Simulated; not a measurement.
**Single-point calculation, with input and output: Zr15SiO32 (charge −1) (part 1 of 3)**

- system: Zr15SiO32 (defect cell, 48 atoms in the cell, total charge −1)
- method: DFT PBE, scalar-relativistic, plane waves, PAW, spin-polarised

The structure derives from an entry of the Crystallography Open Database. Figures and captions count atoms from 1; the log counts them from 0 in places.

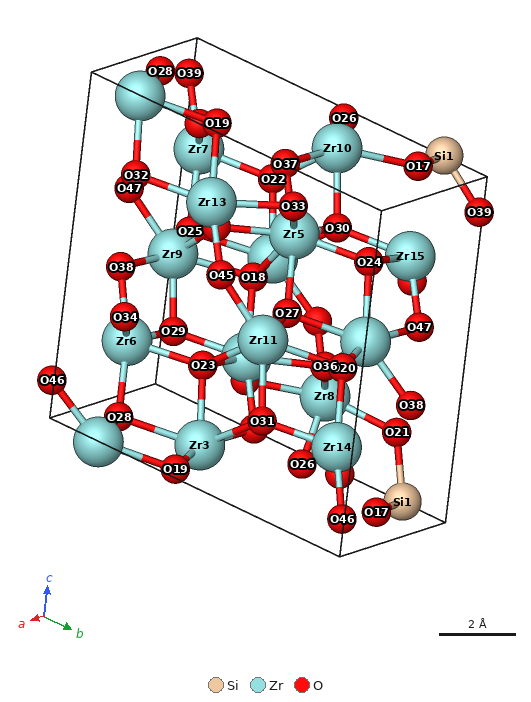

Fig. 1: The input geometry (ball-and-stick view of the cell of the calculation, seen slightly off an axis; atoms are numbered from 1 in the order of the input).

**Results in brief**

- outcome: converged
- electrons treated: 377
- free energy: −81618.3260 eV
- Fermi energy: 14.010 eV
- gap on the k-point mesh: none (metallic)
- net moment of the cell: 0.00 μB
- integrated absolute moment: 0.00 μB
- largest force (length of the vector): 0.358 eV/Å
- hardware: 4 threads of AMD EPYC (Zen 3), 64 GiB of memory available, shared host
- wall time: 3.8 min (CPU time 15 min)
- peak memory: 3.7 GiB

Warnings of the run: some starting moments were not kept.

**Input**
```yaml
crystal:
  lattice:
    - [4.300938, -5.2023, 5.255159]
    - [-4.300938, -5.2023, -5.255159]
    - [5.996462, 5.2023, -5.255159]
  atoms:
    - { symbol: Si, position: [0.091047797, 0.8820627699, 0.0227001865], spin: 0.2 }
    - { symbol: Zr, position: [0.1123229861, 0.3703154576, 0.5227675464] }
    - { symbol: Zr, position: [0.6159739356, 0.3727518083, 0.0334185612] }
    - { symbol: Zr, position: [0.6192247443, 0.8736394605, 0.5332597023] }
    - { symbol: Zr, position: [0.6009036388, 0.5925044805, 0.7298254862] }
    - { symbol: Zr, position: [0.574679957, 0.080738165, 0.2141844638] }
    - { symbol: Zr, position: [0.0906009454, 0.0793994745, 0.7193807859] }
    - { symbol: Zr, position: [0.0914306482, 0.587982894, 0.2092691753] }
    - { symbol: Zr, position: [0.3882598576, 0.1344579366, 0.4678204941] }
    - { symbol: Zr, position: [0.3724373589, 0.6226947981, 0.9680416618] }
    - { symbol: Zr, position: [0.8839643391, 0.6260202912, 0.4650316517] }
    - { symbol: Zr, position: [0.8831150139, 0.1293300701, 0.9712385073] }
    - { symbol: Zr, position: [0.9155769992, 0.4146798187, 0.7813398512] }
    - { symbol: Zr, position: [0.9021563536, 0.9141137832, 0.2722597546] }
    - { symbol: Zr, position: [0.405950705, 0.9149321421, 0.775505855] }
    - { symbol: Zr, position: [0.4112135888, 0.4224185221, 0.2869807757] }
    - { symbol: O, position: [0.2956283119, 0.868538357, 1.0067161011], spin: 0.2 }
    - { symbol: O, position: [0.3562330012, 0.3944902358, 0.5016681474] }
    - { symbol: O, position: [0.8408765037, 0.3768333752, 0.9877754972] }
    - { symbol: O, position: [0.8463072186, 0.8841886798, 0.4847193276] }
    - { symbol: O, position: [0.1454863456, 0.8537915362, 0.2164921576], spin: 0.2 }
    - { symbol: O, position: [0.1470824051, 0.3498313567, 0.7476903004] }
    - { symbol: O, position: [0.6521094729, 0.3628912521, 0.2635075114] }
    - { symbol: O, position: [0.649383125, 0.862616756, 0.7632596716] }
    - { symbol: O, position: [0.1479236434, 0.1009210708, 0.4962887186] }
    - { symbol: O, position: [0.1484026246, 0.5584592689, 0.0069030636] }
    - { symbol: O, position: [0.6568099126, 0.6192798965, 0.5173664711] }
    - { symbol: O, position: [0.6405163062, 0.1050187724, 0.0100682732] }
    - { symbol: O, position: [0.3643543268, 0.1586478453, 0.2510422851], spin: 0.2 }
    - { symbol: O, position: [0.3570062829, 0.6498704409, 0.7470230149] }
    - { symbol: O, position: [0.8612391334, 0.647621977, 0.2376148492] }
    - { symbol: O, position: [0.8636093957, 0.1392219466, 0.7455309719] }
    - { symbol: O, position: [0.9057040821, 0.679322739, 0.8756288272], spin: 0.2 }
    - { symbol: O, position: [0.8671054392, 0.1600009012, 0.3436688761] }
    - { symbol: O, position: [0.3691468845, 0.162688137, 0.854114934] }
    - { symbol: O, position: [0.3724168129, 0.6683786208, 0.3556056193] }
    - { symbol: O, position: [0.5636724576, 0.5230377305, 0.902321699] }
    - { symbol: O, position: [0.570572969, 0.029596561, 0.4070134407] }
    - { symbol: O, position: [0.0643273026, 0.0089696944, 0.9073269755], spin: 0.2 }
    - { symbol: O, position: [0.0628775724, 0.52418232, 0.3971211135] }
    - { symbol: O, position: [0.635784156, 0.3472699499, 0.6558759781] }
    - { symbol: O, position: [0.6176461255, 0.8410401679, 0.1375360781] }
    - { symbol: O, position: [0.1283529562, 0.8388760466, 0.6464937065] }
    - { symbol: O, position: [0.1284452285, 0.3343881412, 0.1563615517] }
    - { symbol: O, position: [0.9436081877, 0.4831596243, 0.6023521262] }
    - { symbol: O, position: [0.9472913355, 0.9747398738, 0.0937507781], spin: 0.2 }
    - { symbol: O, position: [0.439784814, 0.982975181, 0.6015936297] }
    - { symbol: O, position: [0.4492116835, 0.4876824387, 0.109763147] }
magnetization:
  spin_polarized: true
total_charge: -1
basis:
  ecutwfc: 420
  fft_grid_basis: typed
kpoints:
  mp_grid: { grid: [2, 2, 2] }
hamiltonian:
  xc: pbe
  pseudopotentials: { kind: paw }
scf:
  occupations: { method: gaussian, width: 0.05 }
output:
  forces: true
  stress: false
  eigenvalues: true
  bader: true
  write_density: true
  volumetric_format: npy
  populations: true
```

Launched with:
```bash
dft run input.yaml --threads 4 --pin off --max-ram 10240MiB --backend cpu --events-out ev --progress --plain --runs-dir out
```

**Log**
```
Engine: dft, x86_64-unknown-linux-gnu
Pseudopotentials: kind: paw
Pseudopotential: Si, paw, valence charge 4, recommended cutoff 420 eV (normal), Si.paw
Pseudopotential: Zr, paw, valence charge 12, recommended cutoff 420 eV (normal), Zr.paw
Pseudopotential: O, paw, valence charge 6, recommended cutoff 420 eV (normal), O.paw
Functional definition: PBE
  parameter kappa = 0.804
  parameter beta = 0.06672455060314922
  exchange = pbe_x(kappa = kappa, mu = beta*pi^2/3)
  correlation = pbe_c(beta = beta)
Crystal: 48 atoms, lattice volume = 563.039 Å³
Basis set: ecut = 420 eV, 11017 PW (Γ), exchange–correlation on 120×120×128 points (8 copies of the dense FFT grid, shifted against one another)
Bands: 238, of which v1, the nominal top of the filled ones, is band 189 counted from 1 (188 counted from 0)
Symmetry: 1 space group operations
Space group: P1 (ITA 1), of the structure as read, at distance tolerance 8.3e-5 Å
Magnetic group: BNS 1.1 (UNI 1), of the structure as read, at distance tolerance 8.3e-5 Å
k-points: 8
Non-local potential: Si, projectors of the file, l = 0: 2, l = 1: 2, l = 2: 2
Non-local potential: Zr, projectors of the file, l = 0: 3, l = 1: 2, l = 2: 2, l = 3: 2
Non-local potential: O, projectors of the file, l = 0: 2, l = 1: 2, l = 2: 1
PAW form: soft (Blöchl's): semilocal exchange-correlation on the pseudo side does not see the compensation charge
PAW one-centre angular grid: Si, 110 points (default); XC on 64 Gauss nodes
PAW one-centre angular grid: Zr, 590 points (default); XC on 64 Gauss nodes
PAW one-centre angular grid: O, 110 points (default); XC on 64 Gauss nodes
Initial density: superposition of atomic densities (chi_scale 0.1, normalization cell, long waves kept (reshape's long-wave potential 0.26 eV rms))
Starting moments: Σ|m| = 1.4 μB on 7 of 48 sites
Initial wavefunctions: pseudopotential atomic-orbital guess
Functional: x = pbe(κ = 0.804, μ = 0.2195149727645171), c = pbe(β = 0.06672455060314922)
SCF iter   1: F=—  HF=-81615.024281 eV  |F-HF|=—  |Δ(HF+E_count)|=         —  Δρ=3.56e-2 (↑3.56e-2 ↓3.09e-2)  dr2=4.70e1  dr2_m=1.68e-1  M=0.021 μB ∫|m|=0.228 μB  β_m=0.30  ethr=3.10e-3  ⟨swp⟩=5.6  Hψ=14164  notcnv=0  defer=157
Mixer restart at iter 1: flushing history
preconditioner: auto → Kerker (q_TF=auto, 2.552 Å⁻¹)  [metal: Δε(μ)=0.047 eV  Ē_g=11.211 eV  σ=0.050 eV  W_gap=0.43  n_scr=160 (ndim 8)  ℏωp=25.1 eV  f_vac=0.000  D(μ)=11.28/eV (n_scr^D=62)]
spin=Collinear: Kerker preconditioning applied to the charge; magnetization (m = ρ↑ − ρ↓) channel mixes plain (no charge-response kernel on spin).
SCF iter   2: F=—  HF=-81611.802234 eV  |F-HF|=—  |Δ(HF+E_count)|=    3.22e0  Δρ=2.32e-2 (↑2.32e-2 ↓2.17e-2)  dr2=2.37e1  dr2_m=9.35e-2  M=0.016 μB ∫|m|=0.161 μB  β_m=0.56  ethr=3.10e-3  ⟨swp⟩=2.0  Hψ=4593  notcnv=0  defer=650
SCF iter   3: F=—  HF=-81617.701020 eV  |F-HF|=—  |Δ(HF+E_count)|=    5.90e0  Δρ=8.89e-3 (↑8.54e-3 ↓8.89e-3)  dr2=3.32e0  dr2_m=4.36e-3  M=0.004 μB ∫|m|=0.049 μB  β_m=0.69  ethr=3.10e-3  ⟨swp⟩=2.1  Hψ=6076  notcnv=0  defer=646
SCF iter   4: F=—  HF=-81618.074341 eV  |F-HF|=—  |Δ(HF+E_count)|=   3.73e-1  Δρ=3.93e-3 (↑3.73e-3 ↓3.93e-3)  dr2=4.15e-1  dr2_m=3.81e-4  M=-0.002 μB ∫|m|=0.004 μB  β_m=0.82  ethr=8.80e-4  ⟨swp⟩=2.2  Hψ=6226  notcnv=0  defer=652
SCF iter   5: F=—  HF=-81618.334096 eV  |F-HF|=—  |Δ(HF+E_count)|=   2.60e-1  Δρ=2.20e-3 (↑2.20e-3 ↓2.19e-3)  dr2=1.89e-1  dr2_m=4.50e-5  M=-0.001 μB ∫|m|=0.004 μB  β_m=0.80  ethr=1.10e-4  ⟨swp⟩=2.0  Hψ=6004  notcnv=0  defer=652
SCF iter   6: F=—  HF=-81618.324007 eV  |F-HF|=—  |Δ(HF+E_count)|=   1.01e-2  Δρ=9.08e-4 (↑8.66e-4 ↓9.08e-4)  dr2=5.11e-2  dr2_m=3.02e-5  M=-0.000 μB ∫|m|=0.005 μB  β_m=0.90  ethr=5.01e-5  ⟨swp⟩=2.0  Hψ=5651  notcnv=0  defer=652
SCF iter   7: F=—  HF=-81618.326807 eV  |F-HF|=—  |Δ(HF+E_count)|=   2.80e-3  Δρ=4.73e-4 (↑4.70e-4 ↓4.73e-4)  dr2=9.17e-3  dr2_m=2.63e-7  M=0.000 μB ∫|m|=0.001 μB  β_m=0.87  ethr=1.35e-5  ⟨swp⟩=2.0  Hψ=5692  notcnv=0  defer=652
SCF iter   8: F=—  HF=-81618.326033 eV  |F-HF|=—  |Δ(HF+E_count)|=   7.74e-4  Δρ=2.43e-4 (↑2.43e-4 ↓2.42e-4)  dr2=2.92e-3  dr2_m=3.00e-8  M=0.000 μB ∫|m|=0.001 μB  β_m=0.90  ethr=2.43e-6  ⟨swp⟩=2.0  Hψ=5869  notcnv=0  defer=652
SCF iter   9: F=—  HF=-81618.326033 eV  |F-HF|=—  |Δ(HF+E_count)|=   1.23e-7  Δρ=1.37e-4 (↑1.36e-4 ↓1.37e-4)  dr2=7.16e-4  dr2_m=1.63e-8  M=0.000 μB ∫|m|=0.000 μB  β_m=0.94  ethr=7.76e-7  ⟨swp⟩=2.0  Hψ=5318  notcnv=0  defer=652
SCF iter  10: F=—  HF=-81618.326008 eV  |F-HF|=—  |Δ(HF+E_count)|=   2.55e-5  Δρ=8.72e-5 (↑8.71e-5 ↓8.72e-5)  dr2=2.08e-4  dr2_m=3.30e-9  M=0.000 μB ∫|m|=0.000 μB  β_m=0.84  ethr=1.90e-7  ⟨swp⟩=2.0  Hψ=5853  notcnv=0  defer=652
SCF iter  11: F=—  HF=-81618.326005 eV  |F-HF|=—  |Δ(HF+E_count)|=   3.01e-6  Δρ=3.59e-5 (↑3.48e-5 ↓3.59e-5)  dr2=4.66e-5  dr2_m=6.51e-9  M=0.000 μB ∫|m|=0.000 μB  β_m=0.87  ethr=5.51e-8  ⟨swp⟩=2.0  Hψ=5868  notcnv=0  defer=652
SCF iter  12: F=—  HF=-81618.325990 eV  |F-HF|=—  |Δ(HF+E_count)|=   1.41e-5  Δρ=1.60e-5 (↑1.60e-5 ↓1.59e-5)  dr2=1.13e-5  dr2_m=4.13e-10  M=0.000 μB ∫|m|=0.000 μB  β_m=0.94  ethr=1.23e-8  ⟨swp⟩=2.0  Hψ=5870  notcnv=0  defer=652
SCF iter  13: F=—  HF=-81618.325992 eV  |F-HF|=—  |Δ(HF+E_count)|=   1.32e-6  Δρ=6.10e-6 (↑6.10e-6 ↓6.08e-6)  dr2=1.78e-6  dr2_m=6.45e-11  M=0.000 μB ∫|m|=0.000 μB  β_m=0.97  ethr=3.01e-9  ⟨swp⟩=2.0  Hψ=5774  notcnv=0  defer=652
SCF iter  14: F=—  HF=-81618.325992 eV  |F-HF|=—  |Δ(HF+E_count)|=   3.00e-7  Δρ=6.01e-6 (↑6.01e-6 ↓6.01e-6)  dr2=8.94e-7  dr2_m=3.14e-11  M=0.000 μB ∫|m|=0.000 μB  β_m=0.83  ethr=4.72e-10  ⟨swp⟩=2.0  Hψ=5844  notcnv=0  defer=652
SCF iter  15: F=—  HF=-81618.325992 eV  |F-HF|=—  |Δ(HF+E_count)|=   9.61e-8  Δρ=2.62e-6 (↑2.62e-6 ↓2.62e-6)  dr2=2.23e-7  dr2_m=6.51e-12  M=0.000 μB ∫|m|=0.000 μB  β_m=0.82  ethr=2.37e-10  ⟨swp⟩=2.0  Hψ=5838  notcnv=0  defer=652
SCF iter  16: F=-81618.325992 eV  HF=-81618.325992 eV  |F-HF|=3.05e-8  |Δ(HF+E_count)|=   4.95e-9  Δρ=1.07e-6 (↑1.07e-6 ↓1.07e-6)  dr2=4.87e-8  dr2_m=9.80e-13  M=0.000 μB ∫|m|=0.000 μB  ethr=2.65e-11  ⟨swp⟩=12.4  Hψ=17145  notcnv=0
SCF 1 converged in 16 iterations: F = -81618.325992 eV  dr2 = 4.87e-8
  greatest PAW one-centre occupation: 0.995 electrons in one spin orbital (limit 2), on the Zr atom at site 14 (counted from 0), in its partial waves of l = 0
```

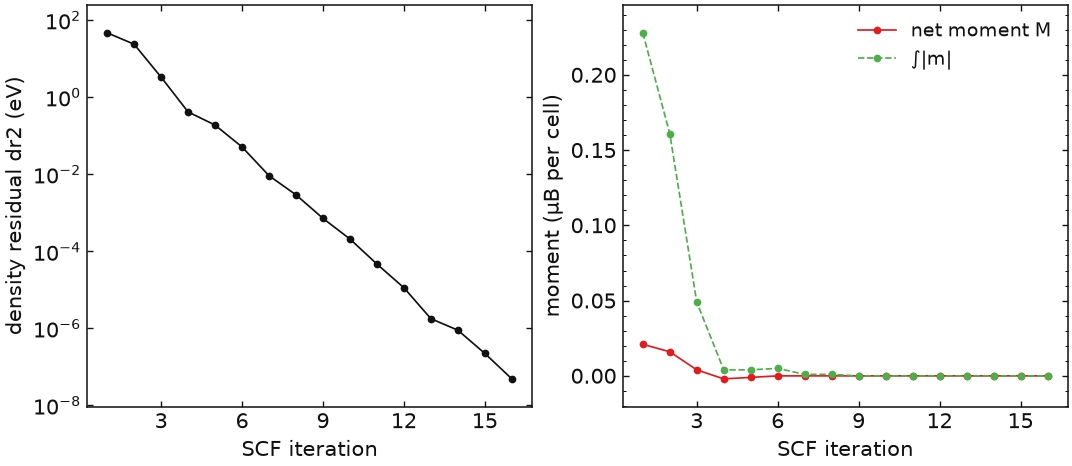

Fig. 2: Convergence of the self-consistent field: density residual dr2 and magnetic moment against the SCF iteration. The residual falls at every step. The net moment stays at 0.0 μB per cell, and ∫|m| falls to zero.

```
WARN: the starting moments were not kept: the SCF closed with an absolute magnetisation of 2.3e-5 μB, where they sum to 1.4 μB in size (7 sites). That is at most 0.1 of that sum. Measured as dr2_m measures the in/out step, that magnetisation stands 8.2e-12 eV from none, at or under the dr2_threshold of 1.0e-7 eV: it is no larger than a step whose dr2_m would equal this threshold. The system may hold no moment; this SCF shows only that its start led to no more than that. To try another start: raise the starting moments (crystal.atoms[].spin, magnetization.per_species, magnetization.initial_magnetization, or on a non-collinear deck that types none of these the spinor_matrix: blocks that start its atoms; where the total moment is fixed, keep their sum and leave initial_magnetization as it is; typed ones take the place of any that the run laid by itself, positive ones on a crystal's lanthanoids without a Hubbard term where scf.initial_density.shell_occupations: [] is typed) or, if the notice of its spin-set hold's release reads "site moments contracting" or "site moments show no strong build", lengthen the hold (scf.mixing.spin_hold: { on: { confirm: 4 } }). Each may lead to a state that holds a moment. A second SCF, from the converged charge density, with the starting moments and any scf.initial_density.shell_occupations laid on it anew, would have followed, and was not run: the deck does not ask for one (magnetization.retry_lost_moments is false, the default). To let it run, set magnetization.retry_lost_moments: true and run the deck again, where that key's refused combinations let it; where memory then withholds it, that run's warning says so.
SCF converged after 16 iterations
Magnetization: 0.0000 μB (188.5000 up, 188.5000 down)
Absolute magnetization: 0.0000 μB (∫|ρ↑−ρ↓|, with the PAW one-centre terms)
Spin contamination: 0.0000 ħ² per cell (⟨S²⟩ above its minimum at these occupations)
Per-site moments (μB) at R_I (Å): [(1.2233105687350567e-7, 0.7109461655544679), (3.890478503912641e-7, 0.8393818711608266), (5.411250961721536e-7, 0.8421011379794663), (4.911853633986861e-7, 0.8349547491337169), (4.618740910861617e-7, 0.827972213016366), (4.063600018549325e-7, 0.8350811189878623), (7.564376244308429e-7, 0.8465748552588813), (5.536791746506073e-7, 0.8614479468763677), (5.743452424045268e-7, 0.8540295526975638), (5.988046135488481e-7, 0.8436889867448476), (6.488256131120528e-7, 0.8430279969009932), (4.066511873643023e-7, 0.8383655042929041), (4.927620844810711e-7, 0.839297815663676), (6.530933492951883e-7, 0.846762089823697), (5.273148264536619e-7, 0.8263955685706552), (3.810837985417863e-7, 0.8395504560532123), (2.3863313786122034e-8, 0.7586812484203848), (1.2211657290482406e-8, 0.8784517116407453), (5.2741649865033013e-8, 0.8710556226135502), (4.399162176458522e-8, 0.8815091701865224), (-5.709076969805311e-8, 0.761162147568393), (-1.0754858830659617e-8, 0.8762568933841536), (1.9142556424299836e-8, 0.8797789751347779), (-1.0296627462635428e-8, 0.8812489348099442), (6.325204940152179e-8, 0.8730816874455348), (-3.8199750265215205e-8, 0.8397487345607617), (5.5966528454193296e-8, 0.8904718725519947), (6.450946752315452e-8, 0.877848249301554), (1.177343893265956e-8, 0.857606155186853), (2.494763160461283e-8, 0.8686308290256967), (9.308331946720643e-8, 0.8716265637477777), (-9.625744437016102e-9, 0.8768054501064891), (6.793804023974706e-9, 0.7109461655544679), (-5.8205361542547714e-8, 0.8393818711608266), (-9.062412968681064e-8, 0.8421011379794663), (-3.649638179658483e-8, 0.8349547491337169), (-6.153111108535983e-8, 0.827972213016366), (-7.90311043074335e-8, 0.8350811189878623), (4.314743523737322e-9, 0.729486046589039), (-5.129549056406793e-8, 0.8502967950709321), (-3.2097500057761896e-8, 0.8540295526975638), (-7.371909876266521e-8, 0.8436889867448476), (-9.436696846715391e-8, 0.8430279969009932), (-3.878273606821834e-8, 0.8383655042929041), (-9.130446601089911e-8, 0.839297815663676), (-2.4644682798271565e-8, 0.7565552438375627), (-8.582778506586088e-8, 0.8263955685706552), (-7.708575992291338e-8, 0.8395504560532123)]
Free energy (F): -81618.325992 eV
Harris-Foulkes:  -81618.325992 eV  (|F-HF|=3.05e-8)
Internal energy: -81618.307434 eV  (E = F + TS)
E sigma→0 (E₀):  -81618.316713 eV
Entropy (-TS):   -0.018558 eV (-0.387 meV/atom)
Fermi energy:    14.009958 eV
--- Per-component energies (eV) ---
  E_band       = -1420.276621
  E_kinetic    = 10732.629544
  E_local      = -20102.558444  (includes V_loc(G=0)·N_el)
  E_nonlocal   = 2696.580234
  E_hartree    = 6784.924895
  E_xc         = -4889.076542
  E_vxc        = -5986.375514  (∫ρ·V_xc dr)
  E_paw        = -49867.623659  (= ΣΔE_a)
  E_vpaw       = -2330.480356  (= ΣTr[D̂ρ^β])
  E_aug_tail   = 0.079844  (compensation charges beyond the density's cutoff)
  E_ewald      = -26973.263306
  E_smearing   = -0.018558  (= −TS)
  E_closure    = -0.000000  (closes the sum)
  E_deformation_potential = -19.817260  (in the stress; not in F)
  Σ components = -81618.325992   (vs F -81618.325992, Δ=0.00e0)
```
